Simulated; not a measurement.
# Refractive index and extinction of NaH

NaH, cubic, space group Fm3̄m (No. 225), with a = 4.880 Å. The response was computed with PBE, for independent particles, on a mesh of 11 × 11 × 11 k-points, with Gaussian lines of 0.17 eV full width. The curves follow from the dielectric function.

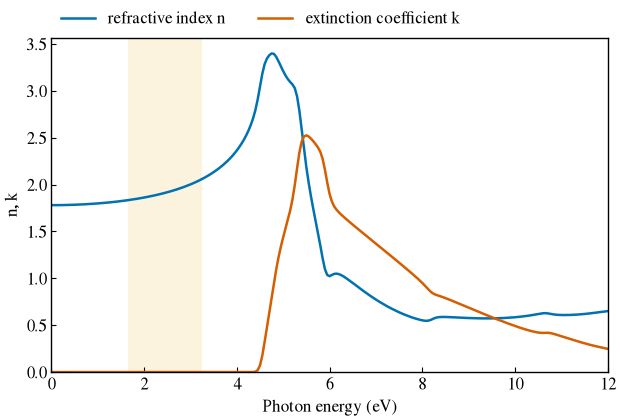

Far below the gap n is 1.78, and at 3 eV it has grown to 2.00. The smallest vertical gap on the mesh is 4.66 eV. n is largest at 4.8 eV, with 3.40. k, which sets how fast the wave dies away, is largest at 5.5 eV (2.53). Visible light is shaded. All of it lies below the calculated gap, so a perfect crystal would be colourless at this level.

Weak waves in the curves can still stem from the k-mesh. Excitons, which would raise the index near the gap, are left out. Local fields are left out too. The smallest gap of all, 3.71 eV on the mesh, is indirect; the weak absorption that sets in there needs phonons and is missing here. PBE as a rule gives too small a gap, and with it too large a refractive index.

Measured cost: 6.8 s on 2 threads of Arm Neoverse V1, shared host (SCF and optical response, PBE, NaH, 2 atoms, k-mesh 8×8×8, cutoff 420 eV, dense mesh 11×11×11).
